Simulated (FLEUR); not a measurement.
**Energy of Ag along an even scaling of the cell**

System: Ag (Fm-3m, 1 atom in the cell).
Method: Kohn-Sham DFT of a periodic cell, PBEsol, all-electron, no spin polarisation (FLEUR MaX-R8.1 (later development tree)).

The 7 runs differ only in the geometry, by an even scaling of the cell at fixed fractional positions. The structure derives from an entry of the Crystallography Open Database.

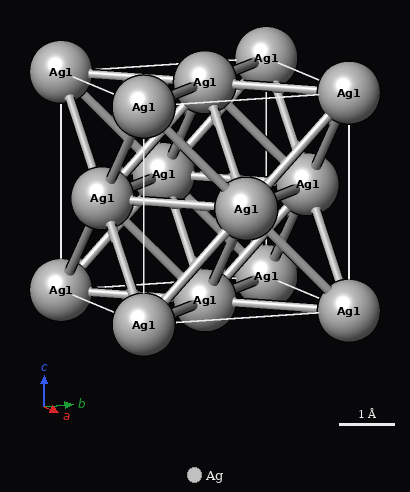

Figure 1. The structure of run 4 (ball-and-stick view of the cell 4 times as large as that of the calculation, set on its symmetry axes, seen slightly off an axis; atoms are numbered from 1 in the order of the input). An atom can appear more than once, as a periodic image.

## Input of run 4
```
<?xml version="1.0" encoding="UTF-8" standalone="no"?>
<fleurInput fleurInputVersion="0.39">
   <comment>
      Ag                                                                                                  
   </comment>
   <calculationSetup>
      <cutoffs Kmax="4.1" Gmax="12.7" GmaxXC="12.7" numbands="0"/>
      <scfLoop itmax="60" minDistance="0.00001" maxIterBroyd="15" imix="Anderson" alpha="0.05" precondParam="0.0" spinf="2.0" sdNocoIR="T"/>
      <coreElectrons ctail="T" frcor="F" kcrel="0" coretail_lmax="0"/>
      <xcFunctional name="PBEs" relativisticCorrections="F"/>
      <magnetism jspins="1"/>
      <soc l_soc="F" theta="0.0" phi="0.0" spav="F"/>
      <expertModes spex="0" secvar="F"/>
      <geometryOptimization l_f="T" forcealpha="1.0" forcemix="BFGS" epsdisp="0.0005" epsforce="0.0002"/>
      <ldaU l_linMix="F" mixParam="0.05" spinf="1.0"/>
   </calculationSetup>
   <cell>
      <bzIntegration valenceElectrons="19.0" mode="hist" fermiSmearingEnergy="0.00183747">
         <kPointListSelection listName="default-1"/>
         <!-- k-points included here -->
         <xi:include xmlns:xi="http://www.w3.org/2001/XInclude" href="kpts.xml"> </xi:include>
      </bzIntegration>
      <!-- symmetry operations included here -->
      <xi:include xmlns:xi="http://www.w3.org/2001/XInclude" href="sym.xml"> </xi:include>
      <bulkLattice scale="1.0">
         <bravaisMatrix>
            <row-1>    0.0000000000000000     3.8602380410266495     3.8602380410266495</row-1>
            <row-2>    3.8602380410266495     0.0000000000000000     3.8602380410266495</row-2>
            <row-3>    3.8602380410266495     3.8602380410266495     0.0000000000000000</row-3>
         </bravaisMatrix>
      </bulkLattice>
   </cell>
   <atomSpecies>
      <species name="Silver (Ag)" element="Ag" atomicNumber="47">
         <mtSphere radius="2.48" gridPoints="837" logIncrement="0.015"/>
         <atomicCutoffs lmax="10" lnonsphr="10"/>
         <electronConfig flipSpins="F">
            <coreConfig>(1s1/2) (2s1/2) (2p1/2) (2p3/2) (3s1/2) (3p1/2) (3p3/2) (3d3/2) (3d5/2)</coreConfig>
            <valenceConfig>(4s1/2) (4p1/2) (4p3/2) (5s1/2) (4d3/2) (4d5/2)</valenceConfig>
            <stateOccupation state="(5s1/2)" spinUp="0.500000" spinDown="0.500000"/>
         </electronConfig>
         <energyParameters s="5" p="5" d="4" f="4"/>
         <lo type="SCLO" l="0" n="4" eDeriv="0"/>
         <lo type="SCLO" l="1" n="4" eDeriv="0"/>
         <lo type="SCLO" l="1" n="4" eDeriv="1"/>
         <lo type="SCLO" l="2" n="4" eDeriv="2"/>
         <lo type="SCLO" l="3" n="4" eDeriv="2"/>
      </species>
   </atomSpecies>
   <atomGroups>
      <atomGroup species="Silver (Ag)">
         <relPos label="                   1">.0000000000 .0000000000 .0000000000</relPos>
         <force calculate="T" relaxXYZ="TTT"/>
      </atomGroup>
   </atomGroups>
   <output dos="F" band="F" slice="F">
      <checks vchk="F" cdinf="F"/>
      <bandDOS minEnergy="-.5*Htr" maxEnergy="0.5*Htr" sigma="0.015" storeEVData="T"/>
      <vacuumDOS vacdos="F" integ="F" star="F" nstars="0" locx1="0.0" locy1="0.0" locx2="0.0" locy2="0.0" nstm="0" tworkf="0.0"/>
      <unfoldingBand unfoldBand="F" supercellX="1" supercellY="1" supercellZ="1"/>
      <plotting iplot="0" polar="F">
         <plot TwoD="T" vec1="  1.0  0.0  0.0" vec2="  0.0  1.0  0.0" vec3="  0.0  0.0  1.0" zero="  0.0  0.0  0.0" file="plot"/>
      </plotting>
      <chargeDensitySlicing numkpt="0" minEigenval="0.0" maxEigenval="0.0" nnne="0" pallst="F"/>
      <specialOutput eonly="F"/>
      <moessbauerParams electricFieldGradient="T" isomerShift="T" coreHyperfine="T" valenceHyperfine="T"/>
      <magneticCircularDichroism mcd="F" energyLo="-10.0" energyUp="0.0"/>
   </output>
  <!-- We include the file relax.xml here to enable relaxations (see documentation) -->
  <xi:include xmlns:xi="http://www.w3.org/2001/XInclude" href="relax.xml"> <xi:fallback/> </xi:include>
</fleurInput>
```

Command:
```bash
inpgen -f crystal.txt -profile fastHighL; fleur_MPI
```

Run 5 has the same physical settings and fractional positions; its lattice vectors (Å) are:
```
   0.000000    2.056279    2.056279
   2.056279    0.000000    2.056279
   2.056279    2.056279    0.000000
```

## Results, with one run withheld

| run | volume per atom (Å³) | free energy per atom, from the lowest run given (meV) |
| --- | --- | --- |
| 1 | 16.025 | 8.00 |
| 2 | 16.366 | 1.02 |
| 3 | 16.707 | 0.00 |
| 4 | 17.048 | 3.93 |
| 5 | 17.389 | ? |
| 6 | 17.730 | 24.39 |
| 7 | 18.071 | 39.73 |

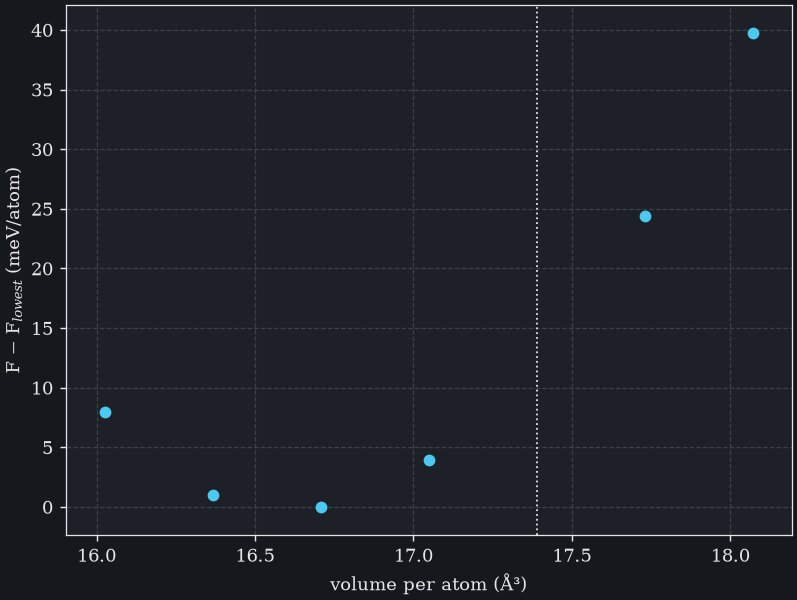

Figure 2. Free energy per atom of the runs given; the dotted line marks run 5.

What should run 5 give?

A cubic polynomial in V^(−2/3) (the Birch–Murnaghan form), fitted to the 6 runs given, misses them by at most 0.04 meV per atom. With x = V^(−2/3) − 0.15145 Å⁻², it reads F = 2.5728 − 2567.9 x + 5.6966e+05 x² + 4.1276e+06 x³ (meV per atom). At run 5 it gives 12.29 meV per atom, and the run itself gives 12.22. The fit has its minimum at 16.603 Å³ per atom, where V d²F/dV² gives 121 GPa: the bulk modulus at this level, since symmetry fixes the shape and the positions.

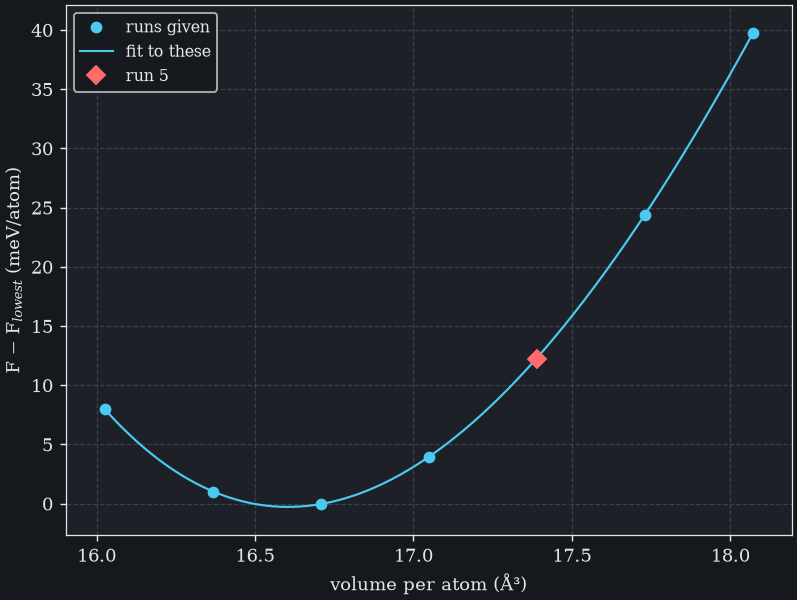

Figure 3. The fit and the withheld run.

## Output (run 5)
```
Welcome to FLEUR        (www.flapw.de)
      MaX-Release 8.1          (www.max-centre.eu)

 ========== k-point set info ==========
 Selected k-point list: default-1
 k-point list type: mesh
 11 x 11 x 11
 Number of k points: 56

 ------------Calculation Setup---------------------------
 Number of MPI-tasks      :            1
 Number of PE/node        :            1
 Number of OMP-threads    :            1
 Most efficient MPI parallelization for:
           1           2           4           7           8          14          28          56
 Additional eigenvalue parallelization possible
 Number of basis functions:          179
 Approximate size of matrices (H+S) per k-point:         0.000 GB
 --------------------------------------------------------

 Iteration:     1   Distance:      11.74270050 me/bohr^3

 Iteration:     2   Distance:       9.97880161 me/bohr^3

 Iteration:     3   Distance:       3.77467165 me/bohr^3

 Iteration:     4   Distance:       2.43660927 me/bohr^3

 Iteration:     5   Distance:       1.46306918 me/bohr^3

 Iteration:     6   Distance:       0.23566278 me/bohr^3

 Iteration:     7   Distance:       0.11693994 me/bohr^3

 Iteration:     8   Distance:       0.00366413 me/bohr^3

 Iteration:     9   Distance:       0.00383565 me/bohr^3

 Iteration:    10   Distance:       0.00046450 me/bohr^3

 Iteration:    11   Distance:       0.00005753 me/bohr^3

 Iteration:    12   Distance:       0.00001207 me/bohr^3

 Iteration:    13   Distance:       0.00000013 me/bohr^3

 ********************************************************************
 Run finished successfully
 Stop message:
   all done
 ********************************************************************
```

Wall-clock times: PBEsol equation of state (6 runs), 14 to 18 s each; PBEsol single point, 34 s. They ran on one thread of Intel Xeon Platinum 8259CL (Skylake/Cascade Lake). Each time covers all that its run computed. The hosts were shared with other jobs.
